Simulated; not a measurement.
# HgF: single-point calculation

HgF (4 atoms in the cell), computed with DFT PBEsol, scalar-relativistic, plane waves, PAW, no spin polarisation.

The structure derives from an entry of the Crystallography Open Database. Figures and captions count atoms from 1; the log counts them from 0 in places.

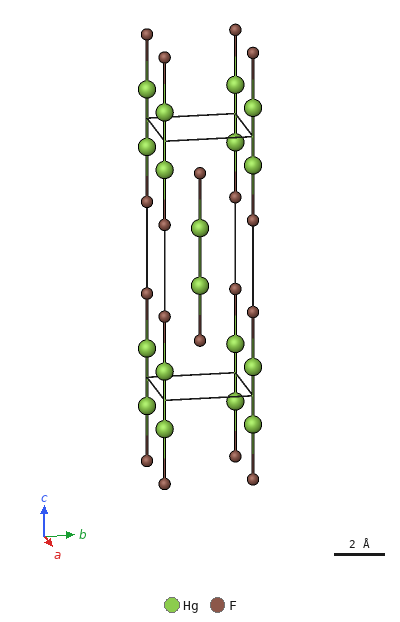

Fig. 1: The structure as given in the input (ball-and-stick view of the cell 2 times as large as that of the calculation, set on its symmetry axes, seen slightly off an axis). An atom can appear more than once, as a periodic image. Near neighbours in the periodic cell (some may lie outside the picture): Hg has 1 F at 2.31 Å and 1 Hg at 2.42 Å; F has 1 Hg at 2.31 Å.

Input file
```yaml
crystal:
  lattice:
    - [-1.8299998329, 1.8299998329, 5.4499995023]
    - [1.8299998329, -1.8299998329, 5.4499995023]
    - [1.8299998329, 1.8299998329, -5.4499995023]
  atoms:
    - { symbol: Hg, position: [0.111, 0.111, 0.0] }
    - { symbol: Hg, position: [0.889, 0.889, 0.0] }
    - { symbol: F, position: [0.323, 0.323, 0.0] }
    - { symbol: F, position: [0.677, 0.677, 0.0] }
basis:
  ecutwfc: 420
  ecutrho_ratio: 4
kpoints:
  mp_grid: { grid: [14, 14, 14] }
hamiltonian:
  xc: pbesol
scf:
  occupations: { method: gaussian, width: 0.05 }
output:
  forces: true
  stress: true
  eigenvalues: true
```

Machine: 4 threads of Arm Neoverse V2, 24 GiB of memory available, shared host.

Launched with:
```bash
dft run input.yaml --threads 4 --pin off --max-ram 9216MiB --backend cpu --events-out ev --progress --plain --runs-dir out
```

Output
```
basis.fft_grid_basis auto: the FFT boxes are laid along the combinations [[1, 0, 1], [0, 1, 1], [0, 0, 1]] of the cell's own vectors, 3.660, 3.660 and 6.033 Å long. The dense box has 25×25×45 points. Along the cell's own vectors, as sized, it would have 45×45×45, 3.24 times as many. Of the 16 symmetry operations that the crystal satisfies within crystal.symmetry.tolerance (time reversal apart; of a slab, those that keep its plane) the dense box along the cell's own vectors carries 16, and the one as laid loses 12 of those. basis.fft_grid_basis: typed keeps the cell's own vectors: state it where this run's energies or levels are differenced outside the engine with another run's, or held beside a run that keeps those vectors.
Engine: dft, aarch64-unknown-linux-gnu
Pseudopotentials: kind: paw
Pseudopotential: Hg, paw, valence charge 20, recommended cutoff 420 eV (normal), Hg.paw
Pseudopotential: F, paw, valence charge 7, recommended cutoff 420 eV (normal), F.paw
Functional definition: PBEsol
  exchange = pbesol_x
  correlation = pbesol_c
Crystal: 4 atoms, lattice volume = 73.006 Å³
Basis set: ecut = 420 eV, 1407 PW (Γ), FFT grids on a1+a3, a2+a3, a3, exchange–correlation on 50×50×90 points (8 copies of the dense FFT grid, shifted against one another)
Bands: 33, of which v1, the nominal top of the filled ones, is band 27 counted from 1 (26 counted from 0)
Symmetry: 16 space group operations
Space group: I4/mmm (ITA 139), of the structure as read, at distance tolerance 4.2e-5 Å
k-points: 244 of 2744
Non-local potential: Hg, projectors of the file, l = 0: 3, l = 1: 2, l = 2: 2, l = 3: 1
Non-local potential: F, projectors of the file, l = 0: 2, l = 1: 2, l = 2: 1
PAW form: soft (Blöchl's): semilocal exchange-correlation on the pseudo side does not see the compensation charge
PAW frozen core: Hg, regenerated for the run's functional, and the local potential with it (the file was generated under x = pbe(κ = 0.804, μ = 0.2195149727645171), c = pbe(β = 0.06672455060314922))
PAW frozen core: F, regenerated for the run's functional, and the local potential with it (the file was generated under x = pbe(κ = 0.804, μ = 0.2195149727645171), c = pbe(β = 0.06672455060314922))
PAW one-centre angular grid: Hg, 590 points (default); XC on 64 Gauss nodes
PAW one-centre angular grid: F, 110 points (default); XC on 64 Gauss nodes
Initial density: superposition of atomic densities (neutral atoms: chi_scale 0, normalization atom), corrected by the library's trained network
Initial wavefunctions: pseudopotential atomic-orbital guess
Functional: x = pbesol(κ = 0.804, μ = 0.12345679012345678), c = pbesol(β = 0.046)
SCF iter   1: F=—  HF=-28935.823333 eV  |F-HF|=—  |Δ(HF+E_count)|=         —  Δρ=1.58e-2  dr2=1.29e-1  ethr=1.77e-3  ⟨swp⟩=6.0  Hψ=31384  notcnv=0  defer=22
preconditioner: auto → Resta (q_TF=auto, 2.595 Å⁻¹)  ε∞=5.2  [insulator: Δε(μ)=1.307 eV  Ē_g=13.114 eV  σ=0.050 eV  W_gap=1.00  n_scr=24 (ndim 8)  ℏωp=26.8 eV  f_vac=0.097  D(μ)=0.00/eV (n_scr^D=0)  ε∞_Penn≈5.2]
SCF iter   2: F=—  HF=-28935.794695 eV  |F-HF|=—  |Δ(HF+E_count)|=   2.86e-2  Δρ=4.37e-3  dr2=7.31e-3  ethr=2.38e-4  ⟨swp⟩=2.0  Hψ=15741  notcnv=0  defer=352
SCF iter   3: F=—  HF=-28935.793177 eV  |F-HF|=—  |Δ(HF+E_count)|=   1.52e-3  Δρ=1.31e-3  dr2=1.15e-3  ethr=1.35e-5  ⟨swp⟩=2.0  Hψ=13021  notcnv=0  defer=109
automatic band count: iteration 3 solves 32 bands in place of 33: the levels show a gap, and the empty bands left out lie too high to hold charge; the band table lists the bands solved (type scf.n_extra_bands for more)
SCF iter   4: F=—  HF=-28935.793034 eV  |F-HF|=—  |Δ(HF+E_count)|=   1.43e-4  Δρ=3.37e-4  dr2=9.26e-5  ethr=2.13e-6  ⟨swp⟩=2.4  Hψ=11899  notcnv=0  defer=109
SCF iter   5: F=—  HF=-28935.792996 eV  |F-HF|=—  |Δ(HF+E_count)|=   3.83e-5  Δρ=7.08e-5  dr2=3.78e-6  ethr=1.72e-7  ⟨swp⟩=2.5  Hψ=11636  notcnv=0  defer=109
SCF iter   6: F=—  HF=-28935.793000 eV  |F-HF|=—  |Δ(HF+E_count)|=   4.29e-6  Δρ=1.66e-5  dr2=1.97e-7  ethr=7.01e-9  ⟨swp⟩=2.0  Hψ=11654  notcnv=0  defer=109
SCF iter   7: F=-28935.793000 eV  HF=-28935.793000 eV  |F-HF|=1.25e-8  |Δ(HF+E_count)|=   3.51e-7  Δρ=3.16e-6  dr2=9.57e-9  ethr=1.85e-10  ⟨swp⟩=6.5  Hψ=30845  notcnv=0
SCF 1 converged in 7 iterations: F = -28935.793000 eV  dr2 = 9.57e-9
  greatest PAW one-centre occupation: 1.000 electrons in one spin orbital (limit 2), on the Hg atom at site 1 (counted from 0), in its partial waves of l = 0
SCF converged after 7 iterations
Free energy (F): -28935.793000 eV
Harris-Foulkes:  -28935.793000 eV  (|F-HF|=1.25e-8)
Internal energy: -28935.793000 eV  (E = F + TS)
E sigma→0 (E₀):  -28935.793000 eV
Fermi energy:    8.405092 eV
--- Per-component energies (eV) ---
  E_band       = -971.199331
  E_kinetic    = 1615.942024
  E_local      = -6827.782228  (includes V_loc(G=0)·N_el)
  E_nonlocal   = 303.427941
  E_hartree    = 2839.458537
  E_xc         = -592.080199
  E_vxc        = -722.065335  (∫ρ·V_xc dr)
  E_paw        = -19989.058267  (= ΣΔE_a)
  E_vpaw       = -1019.646194  (= ΣTr[D̂ρ^β])
  E_aug_tail   = 0.005918  (compensation charges beyond the density's cutoff)
  E_ewald      = -6286.448914
  E_core_change = 0.742188  (= ΣΔE_core)
  E_smearing   = -0.000000  (= −TS)
  E_closure    = 0.000000  (closes the sum)
  Σ components = -28935.793000   (vs F -28935.793000, Δ=0.00e0)
--- Forces (eV/Å), atoms counted from 1 ---
  atom   1  Hg     0.00000000     0.00000000     2.50263909
  atom   2  Hg    -0.00000000    -0.00000000    -2.50263909
  atom   3  F      0.00000000     0.00000000    -0.78756266
  atom   4  F      0.00000000     0.00000000     0.78756266
  max |Σ_I F_I| component: 1.11e-16 eV/Å
--- Stress (GPa, compression-positive) ---
       -1.541773       0.000000       0.000000
        0.000000      -1.541773      -0.000000
        0.000000       0.000000       1.511497
  P = ⅓ Tr σ = -0.5240 GPa (-5.240 kbar)
--- Band table (eV; the first three rows and the last of 244) ---
  k-point 0: bands = ["-104.8557", "-104.8376", "-53.5465", "-53.2473", "-53.2187", "-53.2187", "-53.1907", "-53.1907", "-13.2102", "-12.8971", "1.0041", "2.6002", "2.6002", "2.9303", "3.2155", "3.4927", "3.4927", "3.5096", "3.7987", "4.0378", "4.1501", "4.4168", "5.4468", "5.7752", "5.7752", "5.7788", "5.7788", "11.2052", "13.6793", "17.5979", "17.5979", "20.1463"]
  k-point 1: bands = ["-104.8557", "-104.8376", "-53.5465", "-53.2473", "-53.2188", "-53.2188", "-53.1908", "-53.1908", "-13.1988", "-12.9005", "1.0133", "2.5679", "2.5860", "2.9590", "3.1903", "3.4134", "3.4346", "3.5171", "3.8324", "4.0707", "4.1354", "4.4378", "5.1866", "5.7765", "5.7785", "5.8749", "6.1986", "11.2814", "13.7725", "17.0361", "17.0692", "19.4302"]
  k-point 2: bands = ["-104.8557", "-104.8376", "-53.5463", "-53.2473", "-53.2192", "-53.2191", "-53.1912", "-53.1911", "-13.1672", "-12.9108", "1.0380", "2.4809", "2.5516", "3.0390", "3.1335", "3.2384", "3.3027", "3.5754", "3.8628", "4.1024", "4.1456", "4.4688", "5.0926", "5.7726", "5.7742", "6.1191", "6.7388", "11.4938", "14.0184", "16.0059", "16.1342", "18.4989"]
  k-point 243: bands = ["-104.8557", "-104.8376", "-53.5457", "-53.2481", "-53.2189", "-53.2189", "-53.1905", "-53.1905", "-13.1968", "-12.9060", "1.1974", "2.3172", "2.3172", "2.8558", "2.8954", "3.2964", "3.4988", "3.5497", "3.7564", "4.1681", "4.1681", "5.3041", "5.3041", "5.6959", "5.8079", "5.8079", "6.8844", "9.0583", "15.7186", "17.7394", "17.7394", "19.8078"]
```

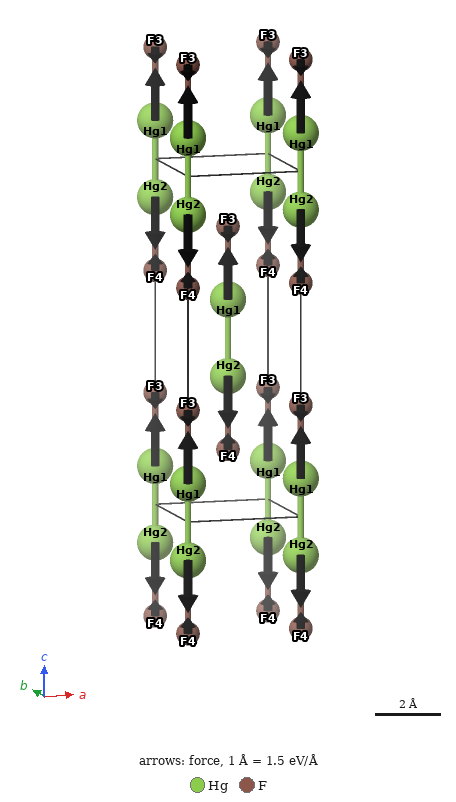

Fig. 2: Forces on the atoms as black arrows (ball-and-stick view of the cell 2 times as large as that of the calculation, set on its symmetry axes, seen slightly off an axis; atoms are numbered from 1 in the order of the input). The largest act on Hg1, Hg2 (2.50 eV/Å); F3, F4 (0.79 eV/Å). The geometry is not a stationary point of this energy.

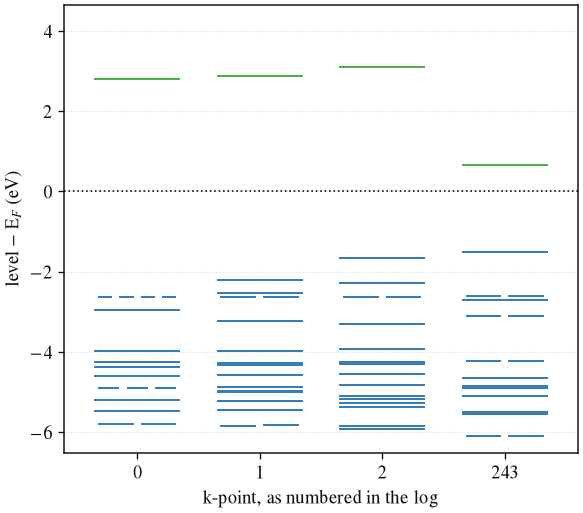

Fig. 3: Kohn–Sham levels near the Fermi level (dotted) at the few k-points that the log prints; levels within 0.02 eV of each other stand side by side. Among these points the highest filled and lowest empty levels are 2.17 eV apart; the gap on the full mesh, 1.31 eV, has an edge at a point that isn't printed.

Key numbers

- outcome: converged
- space group (tolerance 0.01 Å): I4/mmm (139)
- electrons treated: 54
- free energy: −28935.7930 eV
- Fermi energy: 8.405 eV
- gap on the k-point mesh: 1.31 eV
- pressure: −0.52 GPa
- largest force (length of the vector): 2.503 eV/Å
- wall time: 5.6 s (CPU time 21 s)
- peak memory: 0.64 GiB

Remarks

Spin–orbit coupling is left out, which matters for Hg.
